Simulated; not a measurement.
## NaI (Fm-3m): V_I, q = +1

One charge state (+1) of a vacancy in NaI (Fm-3m), run in a cell of 54 host atoms with 1 I taken out.

Method: plane-wave PAW DFT, PBEsol; relaxation and single points of a defect supercell at fixed charge in a uniform background.

### Step 1. The starting structure

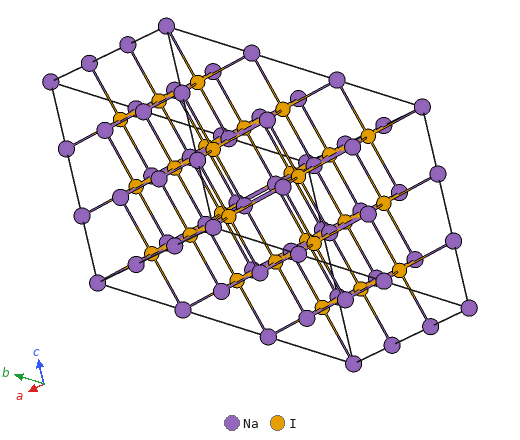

The cell as given, from a free direction (sodium purple, iodine orange). Bonds to atoms that aren't drawn are left out. Some periodic images of atoms are drawn too.

The cell holds 53 atoms: 27 Na and 26 I. Its edges and angles: a = 13.582 Å, b = 13.582 Å, c = 13.582 Å, α = 60.0°, β = 60.0°, γ = 60.0°. It derives from NaI (space group Fm-3m). Nearest the centre at fractional (0.500, 0.500, 0.500): Na46 at 3.20 Å, Na50 at 3.20 Å, Na34 at 3.20 Å, Na28 at 3.20 Å, Na44 at 3.20 Å, Na32 at 3.20 Å, I26 at 4.53 Å, I24 at 4.53 Å. The cell carries charge +1.

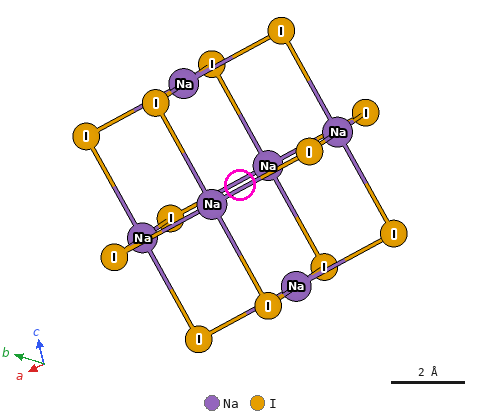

The atoms within 5 Å of the centre. A ring marks the centre wherever it is empty.

Structure file:

```xyz
53
Lattice="0.0000 9.6039 9.6039 9.6039 0.0000 9.6039 9.6039 9.6039 0.0000" Properties=species:S:1:pos:R:3 pbc="T T T"
Na    0.0000    0.0000    0.0000
I     3.2013    3.2013    3.2013
Na    3.2013    3.2013    0.0000
I     6.4026    6.4026    3.2013
Na    6.4026    6.4026    0.0000
I     9.6039    9.6039    3.2013
Na    3.2013    0.0000    3.2013
I     6.4026    3.2013    6.4026
Na    6.4026    3.2013    3.2013
I     9.6039    6.4026    6.4026
Na    9.6039    6.4026    3.2013
I    12.8052    9.6039    6.4026
Na    6.4026    0.0000    6.4026
I     9.6039    3.2013    9.6039
Na    9.6039    3.2013    6.4026
I    12.8052    6.4026    9.6039
Na   12.8052    6.4026    6.4026
I    16.0065    9.6039    9.6039
Na    0.0000    3.2013    3.2013
I     3.2013    6.4026    6.4026
Na    3.2013    6.4026    3.2013
I     6.4026    9.6039    6.4026
Na    6.4026    9.6039    3.2013
I     9.6039   12.8052    6.4026
Na    3.2013    3.2013    6.4026
I     6.4026    6.4026    9.6039
Na    6.4026    6.4026    6.4026
Na    9.6039    9.6039    6.4026
I    12.8052   12.8052    9.6039
Na    6.4026    3.2013    9.6039
I     9.6039    6.4026   12.8052
Na    9.6039    6.4026    9.6039
I    12.8052    9.6039   12.8052
Na   12.8052    9.6039    9.6039
I    16.0065   12.8052   12.8052
Na    0.0000    6.4026    6.4026
I     3.2013    9.6039    9.6039
Na    3.2013    9.6039    6.4026
I     6.4026   12.8052    9.6039
Na    6.4026   12.8052    6.4026
I     9.6039   16.0065    9.6039
Na    3.2013    6.4026    9.6039
I     6.4026    9.6039   12.8052
Na    6.4026    9.6039    9.6039
I     9.6039   12.8052   12.8052
Na    9.6039   12.8052    9.6039
I    12.8052   16.0065   12.8052
Na    6.4026    6.4026   12.8052
I     9.6039    9.6039   16.0065
Na    9.6039    9.6039   12.8052
I    12.8052   12.8052   16.0065
Na   12.8052   12.8052   12.8052
I    16.0065   16.0065   16.0065
```

Known beforehand: the electronic dielectric constant, 3.48, and the static one, 7.34, from a response run on this crystal (DFPT, PBEsol) at that run's own cell.

The cell's shortest repeat is 13.6 Å.

### Step 2. Relaxing the atoms, PBEsol

Each atom starts 0.05 Å or so off its site in a random direction: a symmetric start keeps its symmetry, and would miss off-centre moves and Jahn–Teller distortions. Forces are taken at one point at (¼, ¼, ¼). The cell holds 1 electron fewer than the neutral one, with a uniform background that keeps it neutral on the whole.

The input, qp1.relax/input.yaml:

```yaml
crystal:
  lattice:
    - [0.0, 3.20130261, 3.20130261]
    - [3.20130261, 0.0, 3.20130261]
    - [3.20130261, 3.20130261, 0.0]
  atoms:
    - { symbol: Na, position: [0.0, 0.0, 0.0] }
    - { symbol: I, position: [0.5, 0.5, 0.5] }
  supercell: [3, 3, 3]
  defects: [{ vacancy: 27 }]
total_charge: 1
basis:
  ecutwfc: 420
  xc_grid: 2
hamiltonian:
  xc: pbesol
  pseudopotentials: { kind: paw, paw: { folder: soft_1 }, xc_functional: pbe }
kpoints:
  mp_grid: { grid: [1, 1, 1], shift: [0.25, 0.25, 0.25] }
scf:
  occupations: { method: fixed }
  max_iter: 60
output:
  forces: true
  charged_corrections: { epsilon: 3.48, static_epsilon: 7.34 }
relax:
  f_tol: 0.02
  max_steps: 80
  random_displacement: { amplitude: 0.05, seed: 3544 }
checkpoint:
  write: "../qp1.relax.run"
  compress: false
  write_wavefunctions: true
  write_every: 100000
```

Started as:

```bash
dft run input.yaml --threads 4 --pin off --max-ram 15073MiB --backend cpu --events-out ev --progress --plain --runs-dir out
```

Numbers of over 12 decimals in the logs are rounded to 6 here.

The log of the run:

```text
[... repeated set-up lines and file paths are left out, and long positions are rounded to six places ...]
Engine: dft, aarch64-unknown-linux-gnu
Pseudopotentials: kind: paw
Pseudopotential: Na, paw, valence charge 9, recommended cutoff 420 eV (normal), soft_1/Na.paw
Pseudopotential: I, paw, valence charge 17, recommended cutoff 420 eV (normal), soft_1/I.paw
Functional definition: PBEsol
  exchange = pbesol_x
  correlation = pbesol_c
Crystal: 53 atoms, lattice volume = 1771.634 Å³
Basis set: ecut = 420 eV, 34621 PW (Γ), exchange–correlation on 192×192×192 points (8 copies of the dense FFT grid, shifted against one another)
Bands: 411, of which v1, the nominal top of the filled ones, is band 342 counted from 1 (341 counted from 0)
Symmetry: 1 space group operations
k-points: 1
Non-local potential: Na, projectors of the file, l = 0: 3, l = 1: 2, l = 2: 1
Non-local potential: I, projectors of the file, l = 0: 2, l = 1: 2, l = 2: 2, l = 3: 1
PAW form: soft (Blöchl's): semilocal exchange-correlation on the pseudo side does not see the compensation charge
PAW frozen core: Na, regenerated for the run's functional, and the local potential with it (the file was generated under x = pbe(κ = 0.804, μ = 0.219515), c = pbe(β = 0.066725))
PAW frozen core: I, regenerated for the run's functional, and the local potential with it (the file was generated under x = pbe(κ = 0.804, μ = 0.219515), c = pbe(β = 0.066725))
PAW one-centre angular grid: Na, 110 points (default); XC on 64 Gauss nodes
PAW one-centre angular grid: I, 590 points (default); XC on 64 Gauss nodes
Initial density: superposition of atomic densities (chi_scale 0.1, normalization cell, long waves kept (reshape's long-wave potential 0.21 eV rms))
Initial wavefunctions: pseudopotential atomic-orbital guess
Functional: x = pbesol(κ = 0.804, μ = 0.123457), c = pbesol(β = 0.046)
SCF iter   1: F=—  HF=-233191.916701 eV  |F-HF|=—  |Δ(HF+E_count)|=         —  Δρ=6.20e-2  dr2=6.26e1  ethr=3.10e-3  ⟨swp⟩=5.0  Hψ=1107  notcnv=0  defer=67
preconditioner: auto → Resta (q_TF=auto, 2.328 Å⁻¹)  ε∞=3.0  [insulator: Δε(μ)=1.717 eV  Ē_g=9.100 eV  n_scr=338 (ndim 8)  ℏωp=12.7 eV  f_vac=0.027  ε∞_Penn≈3.0]
SCF iter   2: F=—  HF=-233164.992715 eV  |F-HF|=—  |Δ(HF+E_count)|=    2.69e1  Δρ=2.07e-2  dr2=1.02e1  ethr=3.10e-3  ⟨swp⟩=3.0  Hψ=805  notcnv=0  defer=67
SCF iter   3: F=—  HF=-233160.829612 eV  |F-HF|=—  |Δ(HF+E_count)|=    4.16e0  Δρ=5.82e-3  dr2=9.36e-1  ethr=1.49e-3  ⟨swp⟩=3.0  Hψ=539  notcnv=0  defer=67
SCF iter   4: F=—  HF=-233160.578717 eV  |F-HF|=—  |Δ(HF+E_count)|=   2.51e-1  Δρ=1.16e-3  dr2=4.94e-2  ethr=1.37e-4  ⟨swp⟩=4.0  Hψ=692  notcnv=0  defer=67
SCF iter   5: F=—  HF=-233160.590462 eV  |F-HF|=—  |Δ(HF+E_count)|=   1.17e-2  Δρ=4.06e-4  dr2=4.81e-3  ethr=7.23e-6  ⟨swp⟩=4.0  Hψ=565  notcnv=0  defer=67
SCF iter   6: F=—  HF=-233160.592077 eV  |F-HF|=—  |Δ(HF+E_count)|=   1.61e-3  Δρ=1.22e-4  dr2=8.90e-4  ethr=7.03e-7  ⟨swp⟩=4.0  Hψ=670  notcnv=0  defer=67
SCF iter   7: F=—  HF=-233160.594228 eV  |F-HF|=—  |Δ(HF+E_count)|=   2.15e-3  Δρ=3.81e-5  dr2=1.20e-4  ethr=1.30e-7  ⟨swp⟩=4.0  Hψ=615  notcnv=0  defer=67
SCF iter   8: F=—  HF=-233160.594778 eV  |F-HF|=—  |Δ(HF+E_count)|=   5.50e-4  Δρ=1.41e-5  dr2=8.66e-6  ethr=1.75e-8  ⟨swp⟩=4.0  Hψ=680  notcnv=0  defer=67
SCF iter   9: F=-233160.594827 eV  HF=-233160.594824 eV  |F-HF|=3.59e-6  |Δ(HF+E_count)|=   4.60e-5  Δρ=5.94e-6  dr2=9.28e-7  ethr=1.27e-9  ⟨swp⟩=5.0  Hψ=1295  notcnv=0
SCF 1 converged in 9 iterations: F = -233160.594827 eV  dr2 = 9.28e-7
  greatest PAW one-centre occupation: 0.999 electrons in one spin orbital (limit 2), on the Na atom at site 27 (counted from 0), in its partial waves of l = 0
relax step   1: F+E_penalty+E_count = -233160.59482730 eV  Δ(F+E_penalty+E_count) = +0.000e0 eV  max|allowed force component| = 4.541e-1 eV/Å  Δτ_max = 0.0000 Å  (9 SCF iters, dr2 threshold 1.00e-5 eV, accepted)
[... the SCF cycles and remarks between the steps are left out from here to the last step ...]
relax step   2: F+E_penalty+E_count = -233161.02105838 eV  Δ(F+E_penalty+E_count) = -4.262e-1 eV  max|allowed force component| = 1.618e-1 eV/Å  Δτ_max = 0.1966 Å  (6 SCF iters, dr2 threshold 1.29e-5 eV, accepted)
relax step   3: F+E_penalty+E_count = -233161.09249772 eV  Δ(F+E_penalty+E_count) = -7.144e-2 eV  max|allowed force component| = 3.967e-2 eV/Å  Δτ_max = 0.1329 Å  (7 SCF iters, dr2 threshold 1.64e-6 eV, accepted)
SCF iter   1: F=—  HF=-233161.103225 eV  |F-HF|=—  |Δ(HF+E_count)|=         —  Δρ=1.13e-3  dr2=1.65e-2  ethr=2.42e-5  ⟨swp⟩=6.0  Hψ=807  notcnv=0  defer=67
SCF iter   2: F=—  HF=-233161.097891 eV  |F-HF|=—  |Δ(HF+E_count)|=   5.33e-3  Δρ=5.75e-4  dr2=3.76e-3  ethr=2.41e-6  ⟨swp⟩=2.0  Hψ=643  notcnv=0  defer=67
SCF iter   3: F=—  HF=-233161.096326 eV  |F-HF|=—  |Δ(HF+E_count)|=   1.57e-3  Δρ=5.96e-5  dr2=7.20e-5  ethr=5.50e-7  ⟨swp⟩=2.0  Hψ=695  notcnv=0  defer=67
SCF iter   4: F=—  HF=-233161.095090 eV  |F-HF|=—  |Δ(HF+E_count)|=   1.24e-3  Δρ=1.71e-5  dr2=6.55e-6  ethr=1.05e-8  ⟨swp⟩=2.0  Hψ=693  notcnv=0  defer=67
SCF iter   5: F=—  HF=-233161.095100 eV  |F-HF|=—  |Δ(HF+E_count)|=   9.96e-6  Δρ=3.65e-6  dr2=6.29e-7  ethr=9.58e-10  ⟨swp⟩=2.0  Hψ=538  notcnv=0  defer=67
SCF iter   6: F=—  HF=-233161.095102 eV  |F-HF|=—  |Δ(HF+E_count)|=   1.40e-6  Δρ=1.40e-6  dr2=1.29e-7  ethr=1.46e-11  ⟨swp⟩=4.0  Hψ=1324  notcnv=0
SCF iter   7: F=-233161.095102 eV  HF=-233161.095102 eV  |F-HF|=1.59e-8  |Δ(HF+E_count)|=   3.34e-7  Δρ=4.21e-7  dr2=9.40e-9  ethr=1.46e-11  ⟨swp⟩=4.0  Hψ=1175  notcnv=0
SCF 4 converged in 7 iterations: F = -233161.095102 eV  dr2 = 9.40e-9
relax step   4: F+E_penalty+E_count = -233161.09510220 eV  Δ(F+E_penalty+E_count) = -2.604e-3 eV  max|allowed force component| = 2.062e-3 eV/Å  Δτ_max = 0.0244 Å  (7 SCF iters, accepted)
NSCF: frozen V_eff on 1 k-points
the band table was solved once a step of the walk had ended and its energy, with any forces and stress, was formed, with the checks that follow a solve (1884 applications of the Hamiltonian). They found nothing against the state; [...]
SCF converged after 7 iterations
Free energy (F): -233161.095102 eV
Harris-Foulkes:  -233161.095102 eV  (|F-HF|=1.59e-8)
Internal energy: -233161.095102 eV  (E = F + TS)
E sigma→0 (E₀):  -233161.095102 eV
Fermi energy:    3.031867 eV
--- Per-component energies (eV) ---
  E_band       = -16122.862532
  E_kinetic    = 7210.068076
  E_local      = -98843.254845  (includes V_loc(G=0)·N_el)
  E_nonlocal   = 10613.457958
  E_hartree    = 40152.396394
  E_xc         = -3766.667911
  E_vxc        = -4151.291042  (∫ρ·V_xc dr)
  E_paw        = -129990.214838  (= ΣΔE_a)
  E_vpaw       = -11256.569147  (= ΣTr[D̂ρ^β])
  E_aug_tail   = -0.063600  (compensation charges beyond the density's cutoff)
  E_ewald      = -58549.008601
  E_core_change = 12.192265  (= ΣΔE_core)
  E_smearing   = -0.000000  (= −TS)
  E_closure    = 0.000000  (closes the sum)
  E_deformation_potential = 10.247309  (in the stress; not in F)
  Σ components = -233161.095102   (vs F -233161.095102, Δ=0.00e0)
--- Forces (eV/Å), atoms counted from 1 ---
  atom   1  Na    -0.00000790     0.00018773    -0.00002309
  atom   2  I     -0.00010594    -0.00040094    -0.00007525
  [... 9 atoms left out ...]
  atom  12  I     -0.00014379     0.00010042     0.00058297
  [... 3 atoms left out ...]
  atom  16  I     -0.00110722     0.00013287     0.00008958
  [... 11 atoms left out ...]
  atom  28  Na     0.00004753    -0.00008769     0.00104955
  atom  29  I     -0.00054215    -0.00041626     0.00021188
  [... 1 atom left out ...]
  atom  31  I      0.00017158    -0.00014540    -0.00022549
  atom  32  Na    -0.00034534     0.00181133     0.00004575
  [... 1 atom left out ...]
  atom  34  Na    -0.00033658    -0.00074161    -0.00100171
  [... 9 atoms left out ...]
  atom  44  Na     0.00046121     0.00064822    -0.00008742
  [... 1 atom left out ...]
  atom  46  Na    -0.00014629    -0.00206214     0.00028659
  [... 3 atoms left out ...]
  atom  50  Na    -0.00050419    -0.00000680    -0.00099368
  [... 3 atoms left out ...]
  max |Σ_I F_I| component: 2.87e-6 eV/Å
--- Charged-cell corrections in eV (Makov–Payne, q = +1.000 e, ε = 7.340) ---
  F (periodic)     = -233161.095102  (uncorrected; the corrections below are reported, never added to it)
  E_corr1          = +0.234139  (monopole, q²α_M/2εL)
  F Makov-Payne    = -233160.860963  (F + E_corr1; no measured alignment; for a localised charge, not one spread in a band: unchecked)
  no potential alignment in this run, which stands beside a crystal: run the host's input off dft write-host-input, and read the two finished runs by dft place-levels (neither reads a slab, a wire or a sheet, whose cell leaves a vacuum)
--- Band table (eV) ---
  k-point 0: bands = ["-47.2339", "-47.2338", "-47.2337", "-47.2337", [... 403 left out ...] "10.8885", "10.8888", "10.9719", "10.9723"]
--- Relaxed structure (4 steps of the walk, 4 accepted, 0 SCFs on fresh bases) ---
  F+E_penalty+E_count = -233161.09510220 eV   max|allowed force component| = 2.062e-3 eV/Å
  atoms:
    - { symbol: Na, position: [0.000169, -0.000574, -0.000158] }
    - { symbol: I, position: [0.166629, 0.165722, 0.166216] }
    [... 9 atoms left out ...]
    - { symbol: I, position: [0.172112, 0.499433, 0.827881] }
    [... 3 atoms left out ...]
    - { symbol: I, position: [0.172024, 0.827572, 0.499871] }
    [... 11 atoms left out ...]
    - { symbol: Na, position: [0.319865, 0.319074, 0.680203] }
    - { symbol: I, position: [0.500194, 0.499376, 0.827659] }
    [... 1 atom left out ...]
    - { symbol: I, position: [0.500185, 0.827454, 0.171827] }
    - { symbol: Na, position: [0.319731, 0.679823, 0.319565] }
    [... 1 atom left out ...]
    - { symbol: Na, position: [0.319936, 0.679769, 0.680078] }
    [... 9 atoms left out ...]
    - { symbol: Na, position: [0.680466, 0.319225, 0.319447] }
    [... 1 atom left out ...]
    - { symbol: Na, position: [0.680557, 0.318922, 0.680197] }
    [... 3 atoms left out ...]
    - { symbol: Na, position: [0.680523, 0.679723, 0.319526] }
    [... 3 atoms left out ...]
```

It took 2.8 min on 4 threads of Arm Neoverse V1, shared host; peak memory 3.9 GiB.

Step by step:

```
step  energy less that of the first step (eV)  largest force component (eV/Å)
   1                                   0.0000                          0.4541
   2                                  -0.4262                          0.1618
   3                                  -0.4977                          0.0397
   4                                  -0.5003                          0.0021
```

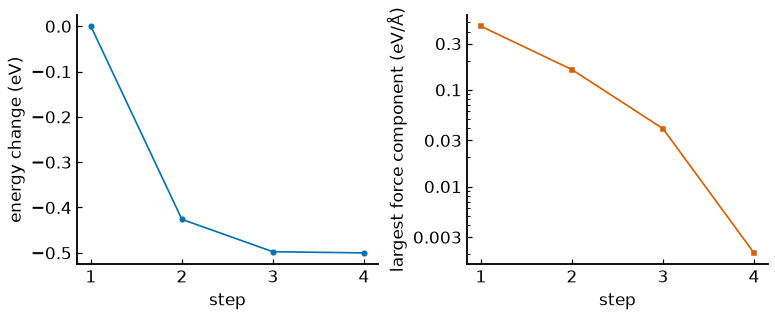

Energy and largest force along the relaxation.

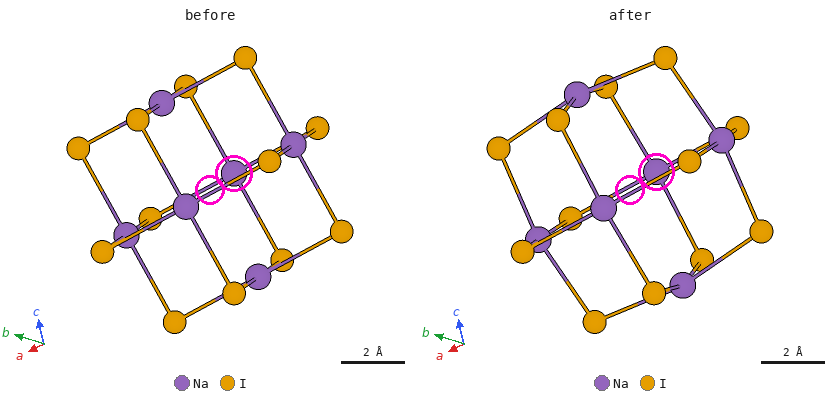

Before and after: the atoms that start within 5 Å of the centre. Na46, which moves most, is ringed if it is among them. A ring with no atom in it marks the empty centre.

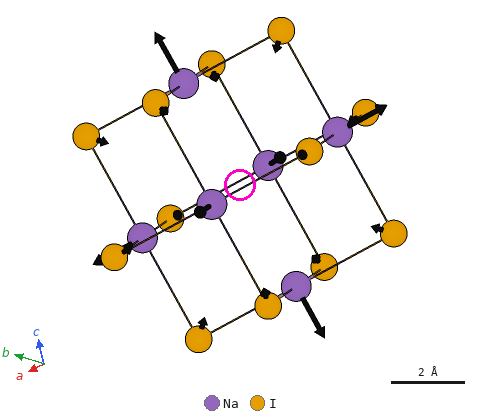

Displacements in the relaxation from the typed sites near the centre, exaggerated, the mean shift taken out; the longest in the cell stands for 0.26 Å. A ring marks the centre wherever it is empty.

The atoms that moved most (Å, from the sites as typed, ahead of the random displacement, the mean shift of all atoms taken out):

```
atom      dx      dy      dz  length
Na46  -0.001   0.263  -0.001   0.263
Na32   0.001  -0.263   0.000   0.263
Na50   0.000   0.000   0.262   0.262
Na28   0.000   0.001  -0.262   0.262
Na34   0.262   0.000   0.001   0.262
Na44  -0.262  -0.001   0.001   0.262
 I41   0.002   0.077   0.001   0.077
 I14  -0.003  -0.077  -0.003   0.077
```

The largest force component ends at 0.0021 eV/Å, within the tolerance of 0.02 eV/Å. The energy fell by 0.50 eV, counted from the randomly displaced start.

Neighbours of the ideal centre at the end:

```
atom  distance (Å)
Na34         3.456
Na50         3.460
Na32         3.464
Na46         3.465
Na28         3.468
Na44         3.470
 I33         4.447
 I29         4.447
 I45         4.451
 I16         4.452
 I31         4.452
 I12         4.453
 I10         4.457
 I26         4.459
 I43         4.459
 I24         4.460
```

(Continued in part 2 of 2.)

[Logs are printed without paths, hosts, clocks, repeated set-up lines and the standing remarks that a program may print on its own settings, such as how far it seeks lower states.]

[Hosts, paths, dates, database ids (printed as entryN), source tags and the programs' standing remarks are cut or masked in the printed files.]

[A defect's name tells the site on which it was built; relaxed atoms can leave that site.]

[For some hosts the program warned that the k-mesh of the response run may be too coarse for force constants and the static dielectric constant; such warnings are not shown here.]
